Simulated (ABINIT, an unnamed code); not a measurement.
Two runs on NaAsF6 (R-3).

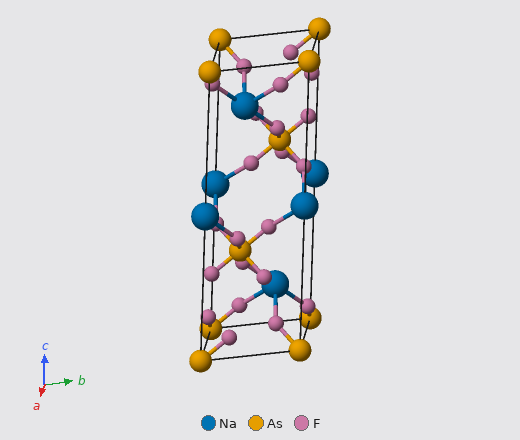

The structure (sodium blue, arsenic orange, fluorine pink). Some periodic images of atoms are drawn too.

Symmetry: R-3, No. 148, trigonal system. Conventional cell: a = 5.097 Å, b = 5.097 Å, c = 14.122 Å, α = 90.00°, β = 90.00°, γ = 120.00°. Nearest to Na lie 6 F at 2.28 Å. Nearest to As lie 6 F at 1.74 Å. F has 1 As at 1.74 Å and 1 Na at 2.28 Å nearest. Farther neighbours and most contacts between anions are not listed.

```
Na As F
1.0
     2.54832    1.47127    4.70729
    -2.54832    1.47127    4.70729
     0.00000   -2.94254    4.70729
Na As F
1 1 6
Cartesian
  0.0000 0.0000 7.0609
  0.0000 0.0000 0.0000
  0.6933 -1.7005 5.7157
  1.1261 1.4507 5.7157
  -1.8193 0.2499 5.7157
  -0.6933 1.7005 8.4062
  -1.1261 -1.4507 8.4062
  1.8193 -0.2499 8.4062
```

The cell and positions are those that the Materials Project relaxed with its own functionals (PBE, PBE+U or r2SCAN), kept fixed.

The first (ABINIT, G0W0 on PBEsol, norm-conserving files, 2×2×2 mesh, 107 bands, screening to 114.3 eV, Godby-Needs plasmon pole) moved the gap on the mesh from 5.62 eV to 10.65 eV.

**Question.** What gap does the second give (ABINIT, G0W0 on PBEsol, norm-conserving files, 2×2×2 mesh, 107 bands, screening to 114.3 eV, contour deformation)?

10.57 eV, that is −0.08 eV from the first. These two treatments agree here; that need not hold for other pole counts or grids.

In the G0W0 run levels were corrected at 2 k points alone, so a gap called «on the mesh» is the least over those, and an edge elsewhere would be missed.

The 2×2×2 mesh is coarse for this cell, which bears on the long-range parts of exchange and screening.

Measured cost of this study's runs, whether or not they are used above (ABINIT, PBEsol, NaAsF6, 8 atoms, cutoff 44 Ha), all on 4 MPI ranks of Arm Neoverse V1, shared host:

| run | k-mesh | bands | screening cutoff | frequencies | wall time |
| --- | --- | --- | --- | --- | --- |
| SCF | 6×6×6 | – | – | – | 4.2 min |
| states at fixed density | 2×2×2 | 229 | – | – | 95 s |
| screening | 2×2×2 | 107 | 4.2 Ha | plasmon pole | 46 s |
| G0W0 self-energy | 2×2×2 | 107 | 4.2 Ha | plasmon pole | 12 s |
| screening | 2×2×2 | 107 | 4.2 Ha | – | 53 s |
| G0W0 self-energy | 2×2×2 | 107 | 4.2 Ha | contour deformation | 9.3 s |

Each time is that of one step. Some steps read the files of earlier runs, which need not all be listed here.

[Paths, hosts, dates, memory and timing lines, banners, echoed tables and standing remarks are left out of the program output.]

[Logs are printed without paths, hosts, clocks, repeated set-up lines and the standing remarks that a program may print on its own settings, such as how far it seeks lower states.]

[Runs of the session that timed out or met a known fault of the program may be left out.]

[Hosts, paths, dates, database ids (printed as entryN), source tags and the programs' standing remarks are cut or masked in the printed files.]

[G0W0 gaps are taken among the corrected bands and points alone; a level outside them can change the order at an edge.]

[Where the unnamed code stands beside ABINIT at settings called matched, ABINIT's density can come from a denser mesh and the files from another edition; pairs whose starting gaps differed by over 0.03 eV were left out, so agreement reads better than it is.]
